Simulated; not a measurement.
# Single-point calculation, with input and output: RbLuSe₂ (part 1 of 2)

RbLuSe₂ (R-3m, 4 atoms in the cell), computed with DFT, HSE06, plane waves, PAW, no spin polarisation (unnamed code).

The structure derives from an entry of the Crystallography Open Database. The geometry comes from this level: r2SCAN.

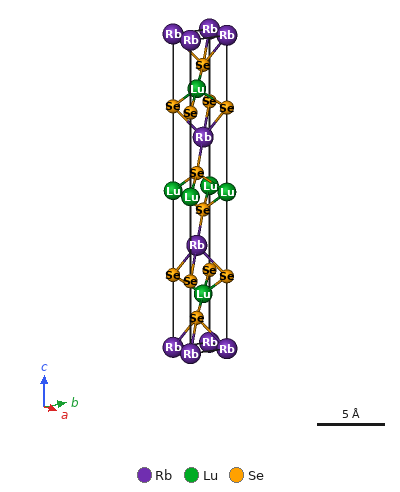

Fig. 1: The structure (ball-and-stick view of the cell 3 times as large as that of the calculation, set on its symmetry axes, seen slightly off an axis). Near neighbours in the crystal (not all of them lie inside the picture): Rb has 6 Se at 3.41 Å; Lu has 6 Se at 2.84 Å; Se has 3 Lu at 2.84 Å and 3 Rb at 3.41 Å.

Input
```yaml
crystal:
  lattice:
    - [2.0707466431, 1.1955461318, 7.9305396293]
    - [-2.0707466431, 1.1955461318, 7.9305396293]
    - [0.0, -2.3910922637, 7.9305396293]
  atoms:
    - { symbol: Rb, position: [0.0, 0.0, 0.0] }
    - { symbol: Lu, position: [0.5, 0.5, 0.5] }
    - { symbol: Se, position: [0.2308868749, 0.2308868749, 0.2308868749] }
    - { symbol: Se, position: [0.7691131251, 0.7691131251, 0.7691131251] }
kpoints:
  mp_grid: { grid: [4, 4, 4] }
  band_path:
    path:
      - [0.0, 0.0, 0.0]
      - [0.5, 0.5, 0.5]
      - [0.8181825203, 0.1818174797, 0.5]
      - [0.5, -0.1818174797, 0.1818174797]
      - [0.5, 0.0, 0.0]
      - [0.3409087399, -0.3409087399, 0.0]
      - [0.6590912601, 0.0, 0.3409087399]
      - [0.5, 0.0, 0.5]
      - [0.0, 0.5, 0.5]
    npoints: 1
hamiltonian:
  xc: hse06
scf:
  occupations: { method: fixed }
  n_extra_bands: 5
output:
  forces: true
  stress: true
  eigenvalues: true
```

Run as:
```bash
dft run input.yaml --threads 4 --pin off --max-ram 3686MiB --backend cpu --events-out ev --progress --plain --runs-dir out
```

Output
```
Warning: output.stress: scf.convergence.dr2_threshold = 1e-7 eV (the SCF's general default) is looser than the 4e-10 eV advised for a printed stress (1e-10 eV for each atom of the cell: 4). What an SCF threshold leaves in a stress goes as its square root, and in the free energy as the threshold itself, and one threshold admits the most on a small cell: of the crystals measured, under no hybrid functional and no lock of the moments, on runs that ended without the residual-converged pass, on stresses that held no estimate of that error, the worst erred by over 100 MPa in a component at 1e-7 eV an atom and by under 5 at 1e-10. Set scf.convergence.dr2_threshold to 4e-10 eV or tighter. The threshold is an SCF's pass mark: one that does not reach it within its budget of iterations ends unconverged, or closes short of it on a stop that the run arms, and scf.convergence.dr2_threshold's page says what that costs each kind of run
Warning: output.stress: scf.exx.energy_threshold = 1e-6 eV is looser than the 4e-8 eV advised for a stress under a hybrid functional (1e-8 eV for each atom of the cell: 4). Every SCF of the exchange loop can meet its threshold on dr2 while the loop round them stops early: no threshold on dr2 bounds what that leaves in the stress. Set scf.exx.energy_threshold to 4e-8 eV or tighter. The threshold is the loop's pass mark: a loop that does not reach it within its budget of cycles ends unconverged, and scf.exx.energy_threshold's page has the law
basis.fft_grid_basis auto: the FFT boxes are laid along the combinations [[1, 0, -1], [0, 1, -1], [0, 0, 1]] of the cell's own vectors, 4.141, 4.141 and 8.283 Å long. The dense box has 30×30×60 points. Along the cell's own vectors, as sized, it would have 60×60×60, 4.00 times as many. Of the 12 symmetry operations that the crystal satisfies within crystal.symmetry.tolerance (time reversal apart; of a slab, those that keep its plane) the dense box along the cell's own vectors carries 12, and the one as laid loses 8 of those. basis.fft_grid_basis: typed keeps the cell's own vectors: state it where this run's energies or levels are differenced outside the engine with another run's, or held beside a run that keeps those vectors.
scf.n_extra_bands = 5 over 33 filled bands (N_el = 66.0): the run solves 38 bands
Engine: dft, aarch64-unknown-linux-gnu
Pseudopotentials: kind: paw
Pseudopotential: Rb, paw, valence charge 9, recommended cutoff 420 eV (normal), Rb.paw
Pseudopotential: Lu, paw, valence charge 25, recommended cutoff 420 eV (normal), Lu.paw
Pseudopotential: Se, paw, valence charge 16, recommended cutoff 420 eV (normal), Se.paw
Functional definition: HSE06
  parameter a = 0.25
  parameter omega = 0.11/bohr
  exchange = pbe_x - a*pbe_x_sr(omega) + a*exact_x_sr(omega)
  correlation = pbe_c
davidson cushion auto → on  (no smearing: the cushion is to keep the highest requested band from converging to the state above it; pin scf.eigensolver.cushion to override)
Crystal: 4 atoms, lattice volume = 117.801 Å³
Basis set: ecut = 420 eV, 2253 PW (Γ), FFT grids on a1−a3, a2−a3, a3, exchange–correlation on 60×60×120 points (8 copies of the dense FFT grid, shifted against one another)
Bands: 38, of which v1, the nominal top of the filled ones, is band 33 counted from 1 (32 counted from 0)
Symmetry: 12 space group operations
Space group: R-3m (ITA 166), of the structure as read, at distance tolerance 4.9e-5 Å
k-points: 13 of 64
Non-local potential: Rb, projectors of the file, l = 0: 3, l = 1: 2, l = 2: 2
Non-local potential: Lu, projectors of the file, l = 0: 3, l = 1: 2, l = 2: 2, l = 3: 3
Non-local potential: Se, projectors of the file, l = 0: 2, l = 1: 2, l = 2: 3, l = 3: 1
PAW form: soft (Blöchl's): semilocal exchange-correlation on the pseudo side does not see the compensation charge
PAW frozen core: Rb, regenerated for the run's functional, and the local potential with it (the file was generated under x = pbe(κ = 0.804, μ = 0.2195149727645171), c = pbe(β = 0.06672455060314922))
PAW frozen core: Lu, regenerated for the run's functional, and the local potential with it (the file was generated under x = pbe(κ = 0.804, μ = 0.2195149727645171), c = pbe(β = 0.06672455060314922))
PAW frozen core: Se, regenerated for the run's functional, and the local potential with it (the file was generated under x = pbe(κ = 0.804, μ = 0.2195149727645171), c = pbe(β = 0.06672455060314922))
PAW one-centre angular grid: Rb, 110 points (default); XC on 64 Gauss nodes
PAW one-centre angular grid: Lu, 590 points (default); XC on 96 Gauss nodes
PAW one-centre angular grid: Se, 590 points (default); XC on 64 Gauss nodes
Initial density: superposition of atomic densities (neutral atoms: chi_scale 0, normalization atom), corrected by the library's trained network
Initial wavefunctions: pseudopotential atomic-orbital guess
Functional: x = pbe(κ = 0.804, μ = 0.2195149727645171), c = pbe(β = 0.06672455060314922), warm-up for x = pbe(κ = 0.804, μ = 0.2195149727645171) + 0.25 (exact − pbe) at short range (hse, ω = 0.20786987370883472 Å⁻¹), c = pbe(β = 0.06672455060314922); HSE06 as pw.x's `hse` composes it (authors' and Libxc's form: `xc: wpbeh`)
SCF iter   1: F=—  HF=-28944.624248 eV  |F-HF|=—  |Δ(HF+E_count)|=         —  Δρ=1.36e-3  dr2=2.04e-3  ethr=1.77e-3  ⟨swp⟩=8.9  Hψ=2060  notcnv=0
preconditioner: auto → none  [insulator: Δε(μ)=1.926 eV  Ē_g=9.499 eV  n_scr=30 (ndim 8)  ℏωp=20.5 eV  f_vac=0.099]
SCF iter   2: F=—  HF=-28944.624863 eV  |F-HF|=—  |Δ(HF+E_count)|=   6.14e-4  Δρ=8.61e-4  dr2=1.22e-3  ethr=3.09e-6  ⟨swp⟩=5.8  Hψ=2032  notcnv=0  defer=2
iter 3 solved again at ethr=1.13e-7 eV; its pass at ethr=1.86e-6 eV (dr2=7.46e-5 eV) is discarded
SCF iter   3: F=-28944.624095 eV  HF=-28944.624100 eV  |F-HF|=4.94e-6  |Δ(HF+E_count)|=   7.63e-4  Δρ=2.83e-4  dr2=7.54e-5  ethr=1.13e-7  ⟨swp⟩=2.5  Hψ=2570  notcnv=0
SCF 1 stopped early in 3 iterations: F = -28944.624095 eV  dr2 = 7.54e-5
  greatest PAW one-centre occupation: 1.000 electrons in one spin orbital (limit 2), on the Se atom at site 3 (counted from 0), in its partial waves of l = 2
Initial density: handed on by an earlier stage of this run
Initial wavefunctions: those handed on with the density
Functional: x = pbe(κ = 0.804, μ = 0.2195149727645171) + 0.25 (exact − pbe) at short range (hse, ω = 0.20786987370883472 Å⁻¹), c = pbe(β = 0.06672455060314922); HSE06 as pw.x's `hse` composes it (authors' and Libxc's form: `xc: wpbeh`)
Exchange kernel: α = 0.2500, screened, ω = 0.2079 Å⁻¹, Wigner–Seitz truncation, v(0) = 1038.4398 eV·Å³, q-mesh 4×4×4, nearest image of the exchange supercell L = 16.57 Å, pair-density grid 24×24×54, without the augmentation charges, whose exchange is taken in its separable form by FFT convolution over the k-point mesh (the finest that the files' search goes to), smooth part of the exact exchange by density-matrix convolution
Frozen-core exchange: fock
SCF iter   1: F=—  HF=-28950.561565 eV  |F-HF|=—  |Δ(HF+E_count)|=         —  Δρ=6.72e-3  dr2=3.77e-2  ethr=1.14e-6  ⟨swp⟩=8.8  Hψ=2597  notcnv=0
preconditioner: auto → none  [insulator: Δε(μ)=2.869 eV  Ē_g=12.110 eV  n_scr=30 (ndim 8)  ℏωp=20.5 eV  f_vac=0.098]
SCF iter   2: F=—  HF=-28950.494526 eV  |F-HF|=—  |Δ(HF+E_count)|=   6.70e-2  Δρ=4.28e-3  dr2=1.90e-2  ethr=1.14e-6  ⟨swp⟩=5.1  Hψ=2128  notcnv=0
SCF iter   3: F=—  HF=-28950.474572 eV  |F-HF|=—  |Δ(HF+E_count)|=   2.00e-2  Δρ=1.23e-3  dr2=2.23e-3  ethr=1.14e-6  ⟨swp⟩=5.0  Hψ=1771  notcnv=0
SCF iter   4: F=—  HF=-28950.492765 eV  |F-HF|=—  |Δ(HF+E_count)|=   1.82e-2  Δρ=8.65e-4  dr2=1.25e-3  ethr=1.14e-6  ⟨swp⟩=4.2  Hψ=1788  notcnv=0
SCF iter   5: F=—  HF=-28950.492080 eV  |F-HF|=—  |Δ(HF+E_count)|=   6.85e-4  Δρ=2.26e-4  dr2=8.12e-5  ethr=1.14e-6  ⟨swp⟩=4.0  Hψ=1494  notcnv=0
SCF iter   6: F=—  HF=-28950.492076 eV  |F-HF|=—  |Δ(HF+E_count)|=   4.66e-6  Δρ=1.05e-4  dr2=6.05e-5  ethr=8.74e-8  ⟨swp⟩=4.0  Hψ=1275  notcnv=0
SCF iter   7: F=—  HF=-28950.492397 eV  |F-HF|=—  |Δ(HF+E_count)|=   3.21e-4  Δρ=1.13e-4  dr2=4.09e-5  ethr=2.95e-8  ⟨swp⟩=4.9  Hψ=1620  notcnv=0
SCF iter   8: F=-28950.492384 eV  HF=-28950.492384 eV  |F-HF|=3.55e-7  |Δ(HF+E_count)|=   1.24e-5  Δρ=2.88e-5  dr2=1.77e-6  ethr=2.95e-8  ⟨swp⟩=4.0  Hψ=1289  notcnv=0
SCF 2 stopped early in 8 iterations: F = -28950.492384 eV  dr2 = 1.77e-6
  Residual-converged pass: ⟨swp⟩=4.3  Hψ=1841  notcnv=0  max |occ|·‖R‖ = 6.2e-6 eV (tolerance 6.7e-6 eV)  dr2=1.78e-6  dr2_onsite=2.82e-7  max |Δocc| = 0.0e0
hybrid outer 1: dexx = +2.020e-2 eV, tail = 6.19e-4 eV
Exchange kernel: α = 0.2500, screened, ω = 0.2079 Å⁻¹, Wigner–Seitz truncation, v(0) = 1038.4398 eV·Å³, q-mesh 4×4×4, nearest image of the exchange supercell L = 16.57 Å, pair-density grid 24×24×54, without the augmentation charges, whose exchange is taken in its separable form by FFT convolution over the k-point mesh (the finest that the files' search goes to), smooth part of the exact exchange by density-matrix convolution
Frozen-core exchange: fock
SCF iter   1: F=—  HF=-28950.492018 eV  |F-HF|=—  |Δ(HF+E_count)|=         —  Δρ=4.37e-5  dr2=5.81e-6  ethr=4.69e-6  ⟨swp⟩=2.8  Hψ=1107  notcnv=0
preconditioner: auto → none  [insulator: Δε(μ)=2.826 eV  Ē_g=11.801 eV  n_scr=30 (ndim 8)  ℏωp=20.5 eV  f_vac=0.101]
SCF iter   2: F=—  HF=-28950.492020 eV  |F-HF|=—  |Δ(HF+E_count)|=   2.58e-6  Δρ=2.22e-5  dr2=5.85e-7  ethr=8.38e-9  ⟨swp⟩=4.8  Hψ=1903  notcnv=0
SCF iter   3: F=—  HF=-28950.492022 eV  |F-HF|=—  |Δ(HF+E_count)|=   1.53e-6  Δρ=9.08e-6  dr2=1.55e-7  ethr=5.32e-10  ⟨swp⟩=5.2  Hψ=1718  notcnv=0  defer=5
SCF iter   4: F=—  HF=-28950.492022 eV  |F-HF|=—  |Δ(HF+E_count)|=   3.04e-8  Δρ=3.23e-6  dr2=9.53e-9  ethr=1.95e-10  ⟨swp⟩=3.4  Hψ=1251  notcnv=0
SCF iter   5: F=—  HF=-28950.492022 eV  |F-HF|=—  |Δ(HF+E_count)|=   1.41e-8  Δρ=2.02e-6  dr2=3.27e-9  ethr=1.19e-11  ⟨swp⟩=6.5  Hψ=1456  notcnv=0  defer=15
SCF iter   6: F=-28950.492022 eV  HF=-28950.492022 eV  |F-HF|=1.28e-9  |Δ(HF+E_count)|=   4.88e-9  Δρ=8.56e-7  dr2=4.95e-10  ethr=4.89e-12  ⟨swp⟩=4.3  Hψ=1511  notcnv=0
SCF 3 converged in 6 iterations: F = -28950.492022 eV  dr2 = 4.95e-10
  Residual-converged pass: ⟨swp⟩=3.8  Hψ=1301  notcnv=0  max |occ|·‖R‖ = 6.0e-7 eV (tolerance 6.3e-7 eV)  dr2=4.96e-10  dr2_onsite=1.75e-9  max |Δocc| = 0.0e0
hybrid outer 2: dexx = +1.705e-6 eV, tail = 1.10e-7 eV, Δε = 4.35e-3 eV (about 1.71e-4 eV left of the loop's levels), ΔF = 7.48e-3 eV/Å (tail 1.38e-3)
Exchange kernel: α = 0.2500, screened, ω = 0.2079 Å⁻¹, Wigner–Seitz truncation, v(0) = 1038.4398 eV·Å³, q-mesh 4×4×4, nearest image of the exchange supercell L = 16.57 Å, pair-density grid 24×24×54, without the augmentation charges, whose exchange is taken in its separable form by FFT convolution over the k-point mesh (the finest that the files' search goes to), smooth part of the exact exchange by density-matrix convolution
Frozen-core exchange: fock
SCF iter   1: F=—  HF=-28950.492022 eV  |F-HF|=—  |Δ(HF+E_count)|=         —  Δρ=1.57e-6  dr2=4.14e-9  ethr=8.30e-10  ⟨swp⟩=6.7  Hψ=1237  notcnv=0
preconditioner: auto → none  [insulator: Δε(μ)=2.827 eV  Ē_g=11.802 eV  n_scr=30 (ndim 8)  ℏωp=20.5 eV  f_vac=0.101]
SCF iter   2: F=-28950.492022 eV  HF=-28950.492022 eV  |F-HF|=6.18e-11  |Δ(HF+E_count)|=   1.89e-9  Δρ=3.47e-7  dr2=2.22e-10  ethr=5.94e-12  ⟨swp⟩=4.6  Hψ=1725  notcnv=0
SCF 4 converged in 2 iterations: F = -28950.492022 eV  dr2 = 2.22e-10
  Residual-converged pass: ⟨swp⟩=3.0  Hψ=974  notcnv=0  max |occ|·‖R‖ = 1.4e-6 eV (tolerance 1.4e-6 eV)  dr2=2.22e-10  dr2_onsite=3.47e-11  max |Δocc| = 0.0e0
```

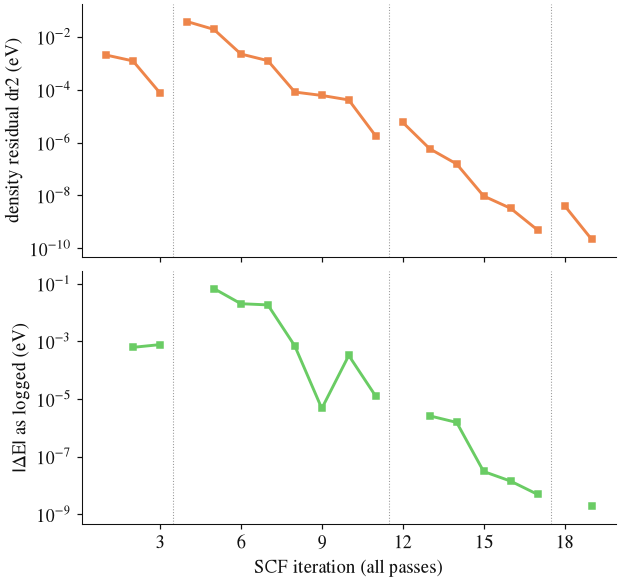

Fig. 2: Convergence of the self-consistent field: density residual dr2 and size of the energy change against the SCF iteration. The run starts with a semilocal functional; after that each stretch between dotted lines is one SCF of the hybrid functional between two exact rebuilds of the exchange operator by the outer loop. Early passes are stopped at a loose threshold. The passes take 3, 8, 6 and 2 iterations.

The HSE06 single point behind this (4 atoms in its input) needed 2.7 min of wall time on 4 threads of Arm Neoverse N1, with a peak memory of 2.3 GiB. The host was shared, and the unnamed code was a development build.
